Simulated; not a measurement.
**Magnetic state of AsRu from several starts**

Does AsRu prefer parallel or opposed moments?

Program: an electronic-structure code. Level of theory: r²SCAN; plane-wave spin-polarised DFT, collinear, default PAW files, self-consistent single point. Results are calculated unless marked as measured.

## 1. The structure

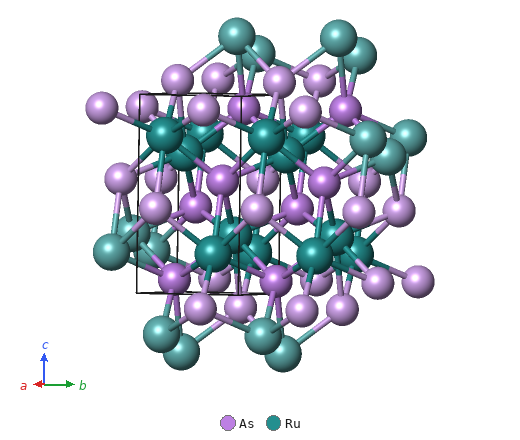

The starting structure, seen slightly off an axis (arsenic purple, ruthenium teal). 1×2×1 cells are drawn. Some periodic images of atoms are drawn too.

## 2. Start 1: ferro ++++

The first start has every moment pointing the same way.

The input, input.yaml:

```yaml
crystal:
  lattice:
    - [5.7315034, 0.0, 0.0]
    - [0.0, 3.34277818, 0.0]
    - [0.0, 0.0, 6.36869092]
  atoms:
    - { symbol: As, position: [0.69622015, 0.25, 0.06990481] }
    - { symbol: As, position: [0.30377985, 0.75, 0.93009519] }
    - { symbol: As, position: [0.19622015, 0.25, 0.43009519] }
    - { symbol: As, position: [0.80377985, 0.75, 0.56990481] }
    - { symbol: Ru, position: [0.49457089, 0.25, 0.70446356], spin: 1.5 }
    - { symbol: Ru, position: [0.50542911, 0.75, 0.29553644], spin: 1.5 }
    - { symbol: Ru, position: [0.99457089, 0.25, 0.79553644], spin: 1.5 }
    - { symbol: Ru, position: [0.00542911, 0.75, 0.20446356], spin: 1.5 }
magnetization:
  spin_polarized: true
kpoints:
  mp_grid: { grid: [8, 12, 6] }
hamiltonian:
  xc: r2scan
scf:
  occupations: { method: fermi_dirac, width: 0.05 }
  lower_state_search: "off"
checkpoint:
  write: ground.run
  compress: false
  write_wavefunctions: false
  write_every: 100000
```

The run is started by

```console
$ dft run input.yaml --threads 4 --pin off --max-ram 8192MiB --backend cpu --events-out ev --progress --plain --runs-dir out
```

Numbers of over 12 decimals in the logs are rounded to 6 here.

Log:

```text
Engine: dft, aarch64-unknown-linux-gnu
Pseudopotentials: kind: paw
Pseudopotential: As, paw, valence charge 15, recommended cutoff 500 eV (meta_gga), As.paw
Pseudopotential: Ru, paw, valence charge 16, recommended cutoff 500 eV (meta_gga), Ru.paw
Functional definition: r2SCAN
  parameter k0 = 0.174
  parameter k1 = 0.065
  parameter a1 = 4.9479
  exchange = r2scan_x(k0 = k0, k1 = k1, a1 = a1)
  correlation = r2scan_c
Crystal: 8 atoms, lattice volume = 122.019 Å³
Basis set: ecut = 500 eV, 3075 PW (Γ), exchange–correlation on 180×100×192 points (64 copies of the dense FFT grid, shifted against one another)
Bands: 78, of which v1, the nominal top of the filled ones, is band 62 counted from 1 (61 counted from 0)
Symmetry: 8 space group operations
Space group: Pnma (ITA 62), of the structure as read, at distance tolerance 5.0e-5 Å
Magnetic group: BNS 62.441 (UNI 539), of the structure as read, at distance tolerance 5.0e-5 Å
k-points: 140 of 576
Non-local potential: As, projectors of the file, l = 0: 2, l = 1: 2, l = 2: 3, l = 3: 1
Non-local potential: Ru, projectors of the file, l = 0: 3, l = 1: 2, l = 2: 2, l = 3: 1
PAW form: soft (Blöchl's): semilocal exchange-correlation on the pseudo side does not see the compensation charge
PAW frozen core: As, regenerated for the run's functional (the file was generated under x = pbe(κ = 0.804, μ = 0.219515), c = pbe(β = 0.066725))
PAW frozen core: Ru, regenerated for the run's functional (the file was generated under x = pbe(κ = 0.804, μ = 0.219515), c = pbe(β = 0.066725))
PAW one-centre angular grid: As, 590 points (default); XC on 160 Gauss nodes
PAW one-centre angular grid: Ru, 590 points (default); XC on 160 Gauss nodes
Initial density: superposition of atomic densities (chi_scale 0.1, normalization cell)
Starting moments: Σ|m| = 6 μB on 4 of 8 sites
Initial wavefunctions: pseudopotential atomic-orbital guess
Functional: x = r2scan, c = r2scan; τ floored in thin density (d = 2e-4 eV/Å³)
SCF iter   1: F=-43019.982039 eV  HF=-43023.102539 eV  |F-HF|=3.12e0  |Δ(HF+E_count)|=         —  Δρ=7.07e-2 (↑7.07e-2 ↓2.95e-2)  dr2=5.99e0  dr2_τ=1.94e-1  dr2_m=1.85e0  M=2.255 μB ∫|m|=2.985 μB  β_m=0.30  ethr=3.10e-3  ⟨swp⟩=6.0  Hψ=74199  notcnv=0  defer=94
preconditioner: auto → Kerker (q_TF=auto, 2.736 Å⁻¹)  [metal: Δε(μ)=0.005 eV  Ē_g=9.369 eV  σ=0.050 eV  W_gap=0.02  n_scr=42 (ndim 8)  ℏωp=24.2 eV  f_vac=0.000  D(μ)=4.56/eV (n_scr^D=38)]
spin=Collinear: Kerker preconditioning applied to the charge; magnetization (m = ρ↑ − ρ↓) channel mixes plain (no charge-response kernel on spin).
SCF iter   2: F=-43022.706039 eV  HF=-43022.860613 eV  |F-HF|=1.55e-1  |Δ(HF+E_count)|=   2.42e-1  Δρ=4.82e-2 (↑4.82e-2 ↓2.79e-2)  dr2=1.74e0  dr2_τ=4.18e-2  dr2_m=1.19e0  M=1.883 μB ∫|m|=2.598 μB  β_m=0.30  ethr=3.10e-3  ⟨swp⟩=2.0  Hψ=29283  notcnv=0  defer=1779  κ⁻¹=1.0e0(r=1)
SCF iter   3: F=-43023.426181 eV  HF=-43023.042119 eV  |F-HF|=3.84e-1  |Δ(HF+E_count)|=   1.82e-1  Δρ=2.77e-2 (↑2.75e-2 ↓2.77e-2)  dr2=3.02e-1  dr2_τ=2.52e-2  dr2_m=7.29e-1  M=1.658 μB ∫|m|=2.321 μB  β_m=0.30  ethr=1.40e-3  ⟨swp⟩=2.0  Hψ=28088  notcnv=0  defer=1779  κ⁻¹=5.5e-3(r=2)
SCF iter   4: F=-43023.486346 eV  HF=-43023.296856 eV  |F-HF|=1.89e-1  |Δ(HF+E_count)|=   2.55e-1  Δρ=2.02e-2 (↑1.92e-2 ↓2.02e-2)  dr2=2.72e-2  dr2_τ=7.06e-3  dr2_m=4.29e-1  M=1.554 μB ∫|m|=2.141 μB  β_m=0.30  ethr=2.44e-4  ⟨swp⟩=3.0  Hψ=45246  notcnv=0  defer=1825  κ⁻¹=1.1e-3(r=3)
SCF iter   5: F=-43023.515313 eV  HF=-43023.399786 eV  |F-HF|=1.16e-1  |Δ(HF+E_count)|=   1.03e-1  Δρ=1.52e-2 (↑1.52e-2 ↓1.51e-2)  dr2=6.02e-3  dr2_τ=4.10e-3  dr2_m=2.55e-1  M=1.479 μB ∫|m|=1.996 μB  β_m=0.30  ethr=2.19e-5  ⟨swp⟩=2.5  Hψ=37156  notcnv=0  defer=1825  κ⁻¹=1.8e-4(r=4)
SCF iter   6: F=-43023.530139 eV  HF=-43023.462065 eV  |F-HF|=6.81e-2  |Δ(HF+E_count)|=   6.23e-2  Δρ=1.21e-2 (↑1.21e-2 ↓1.13e-2)  dr2=1.73e-3  dr2_τ=2.39e-3  dr2_m=1.53e-1  M=1.422 μB ∫|m|=1.877 μB  β_m=0.30  ethr=4.86e-6  ⟨swp⟩=2.0  Hψ=41133  notcnv=0  defer=1825  κ⁻¹=3.3e-5(r=5)
SCF iter   7: F=-43023.539715 eV  HF=-43023.498240 eV  |F-HF|=4.15e-2  |Δ(HF+E_count)|=   3.62e-2  Δρ=9.14e-3 (↑9.03e-3 ↓9.14e-3)  dr2=1.95e-4  dr2_τ=1.42e-3  dr2_m=9.22e-2  M=1.378 μB ∫|m|=1.778 μB  β_m=0.89  ethr=1.40e-6  ⟨swp⟩=2.0  Hψ=38623  notcnv=0  defer=1825
Mixer restart at iter 7: flushing history
spin-set hold released at iteration 7 (site moments contracting): the magnetisation degrees of freedom join the quasi-Newton model from the next iteration; the mixer history was flushed
SCF iter   8: F=-43023.550373 eV  HF=-43023.535639 eV  |F-HF|=1.47e-2  |Δ(HF+E_count)|=   3.74e-2  Δρ=2.66e-3 (↑2.52e-3 ↓2.66e-3)  dr2=2.20e-4  dr2_τ=4.27e-4  dr2_m=7.38e-3  M=1.311 μB ∫|m|=1.600 μB  β_m=1.20  ethr=1.57e-7  ⟨swp⟩=3.0  Hψ=56250  notcnv=0  defer=1825  κ⁻¹=1.0e0(r=1)
SCF iter   9: F=-43023.554662 eV  HF=-43023.543678 eV  |F-HF|=1.10e-2  |Δ(HF+E_count)|=   8.04e-3  Δρ=6.15e-4 (↑5.75e-4 ↓6.15e-4)  dr2=1.43e-4  dr2_τ=3.94e-5  dr2_m=3.23e-4  M=1.274 μB ∫|m|=1.474 μB  β_m=1.20  ethr=1.57e-7  ⟨swp⟩=3.0  Hψ=49428  notcnv=0  defer=1825  κ⁻¹=8.1e-3(r=2)
SCF iter  10: F=-43023.555881 eV  HF=-43023.550728 eV  |F-HF|=5.15e-3  |Δ(HF+E_count)|=   7.05e-3  Δρ=2.94e-4 (↑2.94e-4 ↓2.85e-4)  dr2=7.85e-5  dr2_τ=5.78e-6  dr2_m=5.85e-5  M=1.250 μB ∫|m|=1.422 μB  β_m=1.20  ethr=1.15e-7  ⟨swp⟩=2.7  Hψ=39356  notcnv=0  defer=1825  κ⁻¹=3.8e-4(r=3)
SCF iter  11: F=-43023.556516 eV  HF=-43023.555495 eV  |F-HF|=1.02e-3  |Δ(HF+E_count)|=   4.77e-3  Δρ=1.82e-4 (↑1.50e-4 ↓1.82e-4)  dr2=3.42e-5  dr2_τ=2.02e-6  dr2_m=1.80e-5  M=1.222 μB ∫|m|=1.375 μB  β_m=1.20  ethr=6.33e-8  ⟨swp⟩=3.0  Hψ=46100  notcnv=0  defer=1825  κ⁻¹=1.3e-4(r=4)
SCF iter  12: F=-43023.556682 eV  HF=-43023.556638 eV  |F-HF|=4.38e-5  |Δ(HF+E_count)|=   1.14e-3  Δρ=1.07e-4 (↑6.55e-5 ↓1.07e-4)  dr2=1.54e-5  dr2_τ=1.71e-7  dr2_m=1.32e-6  M=1.196 μB ∫|m|=1.334 μB  β_m=1.20  ethr=2.76e-8  ⟨swp⟩=3.0  Hψ=53707  notcnv=0  defer=1825  κ⁻¹=3.7e-5(r=5)
SCF iter  13: F=-43023.556686 eV  HF=-43023.556664 eV  |F-HF|=2.17e-5  |Δ(HF+E_count)|=   2.62e-5  Δρ=5.81e-5 (↑5.81e-5 ↓3.86e-5)  dr2=4.72e-6  dr2_τ=6.95e-8  dr2_m=7.03e-7  M=1.192 μB ∫|m|=1.329 μB  β_m=1.20  ethr=1.24e-8  ⟨swp⟩=2.0  Hψ=37487  notcnv=0  defer=1825  κ⁻¹=1.4e-5(r=6)
SCF iter  14: F=-43023.556689 eV  HF=-43023.556688 eV  |F-HF|=8.51e-7  |Δ(HF+E_count)|=   2.40e-5  Δρ=2.02e-5 (↑2.02e-5 ↓1.76e-5)  dr2=1.30e-6  dr2_τ=1.89e-8  dr2_m=6.50e-8  M=1.195 μB ∫|m|=1.334 μB  β_m=1.20  ethr=3.81e-9  ⟨swp⟩=2.0  Hψ=37543  notcnv=0  defer=1825  κ⁻¹=8.3e-6(r=7)
SCF iter  15: F=-43023.556689 eV  HF=-43023.556687 eV  |F-HF|=2.41e-6  |Δ(HF+E_count)|=   1.58e-6  Δρ=1.28e-5 (↑1.17e-5 ↓1.28e-5)  dr2=4.06e-7  dr2_τ=6.13e-9  dr2_m=1.97e-8  M=1.194 μB ∫|m|=1.332 μB  β_m=1.20  ethr=1.04e-9  ⟨swp⟩=2.0  Hψ=37537  notcnv=0  defer=1825  κ⁻¹=1.6e-6(r=8)
SCF iter  16: F=-43023.556689 eV  HF=-43023.556686 eV  |F-HF|=3.08e-6  |Δ(HF+E_count)|=   7.69e-7  Δρ=9.06e-6 (↑7.94e-6 ↓9.06e-6)  dr2=1.15e-7  dr2_τ=3.59e-9  dr2_m=3.09e-8  M=1.194 μB ∫|m|=1.332 μB  β_m=1.20  ethr=3.28e-10  ⟨swp⟩=2.0  Hψ=32281  notcnv=0  defer=1825  κ⁻¹=7.1e-6(r=8)
SCF iter  17: F=-43023.556689 eV  HF=-43023.556689 eV  |F-HF|=7.58e-7  |Δ(HF+E_count)|=   2.65e-6  Δρ=4.40e-6 (↑4.40e-6 ↓3.96e-6)  dr2=2.80e-8  dr2_τ=8.64e-10  dr2_m=7.63e-9  M=1.195 μB ∫|m|=1.333 μB  β_m=1.20  ethr=8.06e-11  ⟨swp⟩=3.0  Hψ=56355  notcnv=0  κ⁻¹=6.2e-5(r=8)
SCF iter  18: F=-43023.556689 eV  HF=-43023.556689 eV  |F-HF|=3.95e-8  |Δ(HF+E_count)|=   8.36e-7  Δρ=2.17e-6 (↑2.07e-6 ↓2.17e-6)  dr2=8.18e-9  dr2_τ=1.59e-10  dr2_m=7.62e-10  M=1.195 μB ∫|m|=1.333 μB  ethr=2.26e-11  ⟨swp⟩=3.0  Hψ=57743  notcnv=0
SCF 1 converged in 18 iterations: F = -43023.556689 eV  dr2 = 8.18e-9
  greatest PAW one-centre occupation: 0.999 electrons in one spin orbital (limit 2), on the Ru atom at site 7 (counted from 0), in its partial waves of l = 1
this state was not tested for a lower state beside it, because the mixer in use, unlike msr1, does not test its closes by its own steps (another_mixer; see scf.mixing.algorithm and scf.lower_state_search)
SCF converged after 18 iterations
Magnetization: 1.1950 μB (62.5975 up, 61.4025 down)
Absolute magnetization: 1.3354 μB (∫|ρ↑−ρ↓|, with the PAW one-centre terms)
Spin contamination: 0.0268 ħ² per cell (⟨S²⟩ above its minimum at these occupations)
Per-site moments (μB) at R_I (Å): [(-0.00155356, 1.008509), (-0.00155356, 1.008509), (-0.00155356, 1.008509), (-0.00155356, 1.008509), (0.274622, 1.008509), (0.274622, 1.008509), (0.274622, 1.008509), (0.274622, 1.008509)]
Free energy (F): -43023.556689 eV
Harris-Foulkes:  -43023.556689 eV  (|F-HF|=3.95e-8)
Internal energy: -43023.534604 eV  (E = F + TS)
E sigma→0 (E₀):  -43023.545646 eV
Entropy (-TS):   -0.022086 eV (-2.761 meV/atom)
Fermi energy:    18.284284 eV
--- Per-component energies (eV) ---
  E_band       = -1114.690076
  E_kinetic    = 2486.459634
  E_local      = -11116.193995  (includes V_loc(G=0)·N_el)
  E_nonlocal   = -1291.071351
  E_hartree    = 5088.343961
  E_xc         = -1036.793005
  E_vxc        = -1409.802179  (∫ρ·V_xc dr)
  E_paw        = -21319.662841  (= ΣΔE_a)
  E_vpaw       = -53.868532  (= ΣTr[D̂ρ^β])
  E_aug_tail   = 0.000329  (compensation charges beyond the density's cutoff)
  E_vtau       = 93.100694  (kinetic-family band-sum trace: ∫τ·v_τ [+ j·A + Jᵃ·Aᵃ] dr)
  E_ewald      = -15827.543882
  E_core_change = -7.073453  (= ΣΔE_core)
  E_smearing   = -0.022086  (= −TS)
  E_closure    = 0.000000  (closes the sum)
  Σ components = -43023.556689   (vs F -43023.556689, Δ=0.00e0)
```

It took 2.3 min on 4 threads of Arm Neoverse V2, shared host; peak memory 2.3 GiB.

Reading the cycles: dr2 is the Hartree energy of the density residual (eV), the measure of convergence; HF is the Harris–Foulkes estimate of the energy, which meets the free energy F at convergence.

Site moment by atom:

```csv
atom,site moment (μB)
As1,-0.002
As2,-0.002
As3,-0.002
As4,-0.002
Ru5,0.275
Ru6,0.275
Ru7,0.275
Ru8,0.275
```

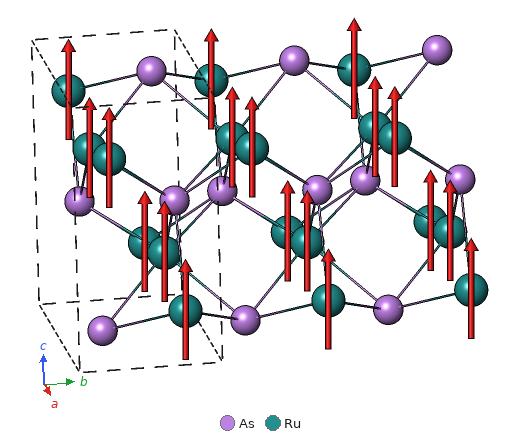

Site moment as arrows, the longest 0.275 μB. Up and down stand for the sign. Arrows give size and sign along the axis of quantisation, drawn up and down the page. 1×3×1 cells are drawn. Some periodic images of atoms are drawn too.

The run ends ferromagnetic, with moments up to 0.275 μB.

## 3. Run 2 (antiferro ++−−)

Opposed moments come next; the k mesh has the same density, so that energies compare.

Edit input.yaml of step 2 so:

```diff
@@ -12,4 +12,4 @@
     - { symbol: Ru, position: [0.50542911, 0.75, 0.29553644], spin: 1.5 }
-    - { symbol: Ru, position: [0.99457089, 0.25, 0.79553644], spin: 1.5 }
-    - { symbol: Ru, position: [0.00542911, 0.75, 0.20446356], spin: 1.5 }
+    - { symbol: Ru, position: [0.99457089, 0.25, 0.79553644], spin: -1.5 }
+    - { symbol: Ru, position: [0.00542911, 0.75, 0.20446356], spin: -1.5 }
 magnetization:
```

Log:

```text
[...]
Crystal: 8 atoms, lattice volume = 122.019 Å³
Basis set: ecut = 500 eV, 3075 PW (Γ), exchange–correlation on 180×100×192 points (64 copies of the dense FFT grid, shifted against one another)
Bands: 78, of which v1, the nominal top of the filled ones, is band 62 counted from 1 (61 counted from 0)
Symmetry: 4 space group operations
[...]
k-points: 182 of 576
[...]
Starting moments: Σ|m| = 6 μB on 4 of 8 sites
Starting magnetic order: altermagnet, d-wave, planar spin-momentum locking; spin-degenerate planes through Γ normal to [0 0 1], [1 0 0] of the run's lattice
[...]
SCF iter   1: F=-43020.084461 eV  HF=-43023.315263 eV  |F-HF|=3.23e0  |Δ(HF+E_count)|=         —  Δρ=5.05e-2 (↑5.05e-2 ↓5.05e-2)  dr2=5.93e0  dr2_τ=1.60e-1  dr2_m=1.42e0  M=0.000 μB ∫|m|=3.363 μB  β_m=0.30  ethr=3.10e-3  ⟨swp⟩=5.9  Hψ=96772  notcnv=0  defer=233
[...]
SCF iter  18: F=-43023.566494 eV  HF=-43023.566494 eV  |F-HF|=2.33e-10  |Δ(HF+E_count)|=   1.06e-8  Δρ=8.51e-7 (↑8.51e-7 ↓8.51e-7)  dr2=1.23e-9  dr2_τ=1.74e-11  dr2_m=4.43e-10  M=0.000 μB ∫|m|=1.472 μB  ethr=6.45e-12  ⟨swp⟩=1.0  Hψ=78594  notcnv=0
SCF 1 converged in 18 iterations: F = -43023.566494 eV  dr2 = 1.23e-9
[...]
SCF converged after 18 iterations
Magnetization: 0.0000 μB (62.0000 up, 62.0000 down)
Absolute magnetization: 1.4743 μB (∫|ρ↑−ρ↓|, with the PAW one-centre terms)
[...]
Per-site moments (μB) at R_I (Å): [(9.490553500503389e-5, 1.008509), (9.490553500496396e-5, 1.008509), (-9.490486937765144e-5, 1.008509), (-9.490486937757106e-5, 1.008509), (0.309089, 1.008509), (0.309089, 1.008509), (-0.309089, 1.008509), (-0.309089, 1.008509)]
Free energy (F): -43023.566494 eV
[...]
Internal energy: -43023.545481 eV  (E = F + TS)
E sigma→0 (E₀):  -43023.555988 eV
Entropy (-TS):   -0.021014 eV (-2.627 meV/atom)
Fermi energy:    18.264813 eV
[...]
```

It took 3.1 min on 4 threads; peak memory 2.8 GiB; 12 min of CPU time.

Site moment by atom:

```csv
atom,site moment (μB)
As1,0.000
As2,0.000
As3,0.000
As4,0.000
Ru5,0.309
Ru6,0.309
Ru7,-0.309
Ru8,-0.309
```

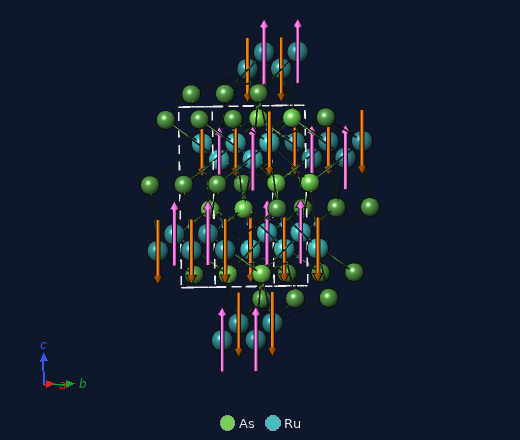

Site moment as arrows, the longest 0.309 μB. Up and down stand for the sign. Arrows give size and sign along the axis of quantisation, drawn up and down the page. The two directions have two colours. 2×1×1 cells are drawn. Some periodic images of atoms are drawn too.

The run ends antiferromagnetic, with moments up to 0.309 μB, 1.23 meV an atom below the first run in free energy.

(Continued in part 2 of 2.)

[Logs and program files are shortened in this print: banners, set-up blocks, solver, clock and traceback lines can be left out without a mark of their own.]

[Logs are printed without paths, hosts, clocks, repeated set-up lines and the standing remarks that a program may print on its own settings, such as how far it seeks lower states.]

[Hosts, paths, dates, database ids (printed as entryN), source tags and the programs' standing remarks are cut or masked in the printed files.]

[Where a cell is said to come from a database of computed structures, the database is the Materials Project.]
